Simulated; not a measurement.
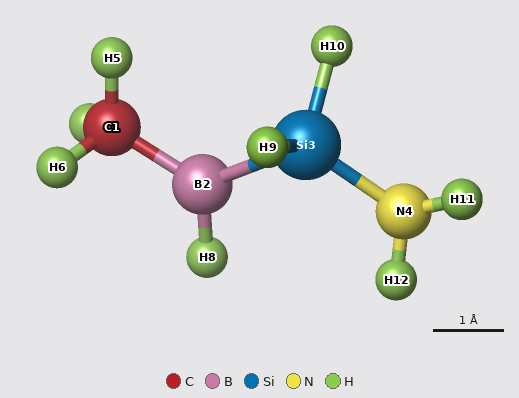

*The structure as given in the input (ball-and-stick view, seen at a tilt; atoms are numbered from 1 in the order of the input).*

Bond lengths as drawn: B–C 1.55 Å, B–H 1.20 Å, B–Si 2.01 Å, C–H 1.09 to 1.10 Å, H–N 1.01 Å, H–Si 1.49 to 1.51 Å and N–Si 1.73 Å.

**Run report: CH₈BNSi (charge +3), single-point calculation**

CH₈BNSi, charge +3, multiplicity 2, computed with UKS r2SCAN/6-31++G**.

Some settings of this run were made unusual or wrong on purpose. The geometry comes from this level: PBE0-D4/def2-TZVP. Figures and captions count atoms from 1; the log counts them from 0 in places.

**The input**
```yaml
crystal:
  periodic: [false, false, false]
  atoms:
    - {symbol: C, position_ang: [-1.030719, 1.833299, -0.248423]}
    - {symbol: B, position_ang: [-0.822905, 0.329694, 0.087721]}
    - {symbol: Si, position_ang: [0.969409, -0.576848, -0.043874]}
    - {symbol: N, position_ang: [0.822195, -2.289182, 0.116762]}
    - {symbol: H, position_ang: [-0.201306, 2.342714, -0.741329]}
    - {symbol: H, position_ang: [-1.208690, 2.337977, 0.714617]}
    - {symbol: H, position_ang: [-1.951918, 2.000268, -0.817214]}
    - {symbol: H, position_ang: [-1.773972, -0.278474, 0.504906]}
    - {symbol: H, position_ang: [1.854005, 0.083327, 0.979599]}
    - {symbol: H, position_ang: [1.631695, -0.295478, -1.352098]}
    - {symbol: H, position_ang: [1.632988, -2.883959, 0.057466]}
    - {symbol: H, position_ang: [0.156018, -2.658538, 0.775769]}
basis:
  gaussian: {orbitals: "6-31++G**"}
total_charge: 3
magnetization: {spin_polarized: true, initial_magnetization: 1}
hamiltonian: {xc: {name: r2SCAN}, pseudopotentials: {relativity: scalar}}
output: {forces: true}
```

Machine: 2 threads of Arm Neoverse V2, 23 GiB of memory available, shared host.

Command:
```bash
dft run in.yaml --threads 2 --pin off --events-out ev --progress --plain --max-ram 4352MiB
```

**The program's output**
```
Functional definition: r2SCAN
  name "r2SCAN"
  cite "Furness, Kaplan, Ning, Perdew & Sun, J. Phys. Chem. Lett. 11, 8208 (2020) doi:10.1021/acs.jpclett.0c02405"
  cite "Furness, Kaplan, Ning, Perdew & Sun, J. Phys. Chem. Lett. 11, 9248 (2020) doi:10.1021/acs.jpclett.0c03077"
  parent r2scan
  parameter k0 = 0.174
  parameter k1 = 0.065
  parameter a1 = 4.9479
  exchange = r2scan_x(k0 = k0, k1 = k1, a1 = a1)
  correlation = r2scan_c
1304 factors; their error is unknown
mean field evaluation 1: about -11124.7332 eV, gradient 9.9e1 eV
mean field evaluation 2: about -10853.5778 eV, gradient 1.7e2 eV
mean field evaluation 4: about -11104.2942 eV, gradient 9.3e1 eV
mean field evaluation 8: about -11176.7838 eV, gradient 1.2e1 eV
mean field evaluation 16: about -11178.2515 eV, gradient 3.3e0 eV
mean field evaluation 32: about -11160.5737 eV, gradient 4.5e1 eV
mean field evaluation 64: about -11174.0432 eV, gradient 1.4e1 eV
mean field evaluation 96: about -11177.7411 eV, gradient 3.8e0 eV
mean field evaluation 128: about -11178.4423 eV, gradient 2.4e0 eV
mean field -11178.50449659 eV, -410.8024631870 hartree, gradient 3.8e-5 eV, S^2 1.293876; 12 other end points of the search recorded, 0 dependent functions left out
the calculation of the forces begins
reference -11178.50453061 eV, -410.8024644376 hartree; 19, 18 occupied and 109, 110 virtual orbitals, 1304 factors
Total energy: -11178.50453061 eV, -410.8024644376 hartree
Relativity: scalar
Atom 0 at    -1.030719     1.833299    -0.248423 Å, force     0.910493    -2.649151     1.078000 eV/Å
Atom 1 at    -0.822905     0.329694     0.087721 Å, force    -2.988653     5.217816    -0.477422 eV/Å
Atom 2 at     0.969409    -0.576848    -0.043874 Å, force     2.718515    -0.194557    -1.267629 eV/Å
Atom 3 at     0.822195    -2.289182     0.116762 Å, force     0.021951     0.448656     1.317744 eV/Å
Atom 4 at    -0.201306     2.342714    -0.741329 Å, force     0.458800     1.523835    -0.908045 eV/Å
Atom 5 at    -1.208690     2.337977     0.714617 Å, force     0.638730     0.135883     1.414866 eV/Å
Atom 6 at    -1.951918     2.000268    -0.817214 Å, force    -0.771682    -0.315824    -1.763287 eV/Å
Atom 7 at    -1.773972    -0.278474     0.504906 Å, force    -0.486800    -1.827220     0.683790 eV/Å
Atom 8 at     1.854005     0.083327     0.979599 Å, force    -0.214976     0.129525     1.091803 eV/Å
Atom 9 at     1.631695    -0.295478    -1.352098 Å, force    -0.278107     0.185975    -0.874822 eV/Å
Atom 10 at     1.632988    -2.883959     0.057466 Å, force     1.161646    -1.410532    -0.790680 eV/Å
Atom 11 at     0.156018    -2.658538     0.775769 Å, force    -1.169918    -1.244408     0.495681 eV/Å
Dipole moment:    -0.269066     0.031943     0.229570 e Å
```

**Outcome**

- outcome: converged
- total energy: −11178.5045 eV
- ⟨S²⟩: 1.294
- SCF solution under orbital rotations: stable
- largest force (length of the vector): 6.032 eV/Å
- wall time: 61 s (CPU time 2 min)
- peak memory: 0.38 GiB

**What went wrong**

The input was spoiled on purpose: charge. The run converged all the same; its numbers are those of the faulty input and shouldn't be used. ⟨S²⟩ is 1.29 against 0.75 for a pure state: the solution is spin-contaminated.
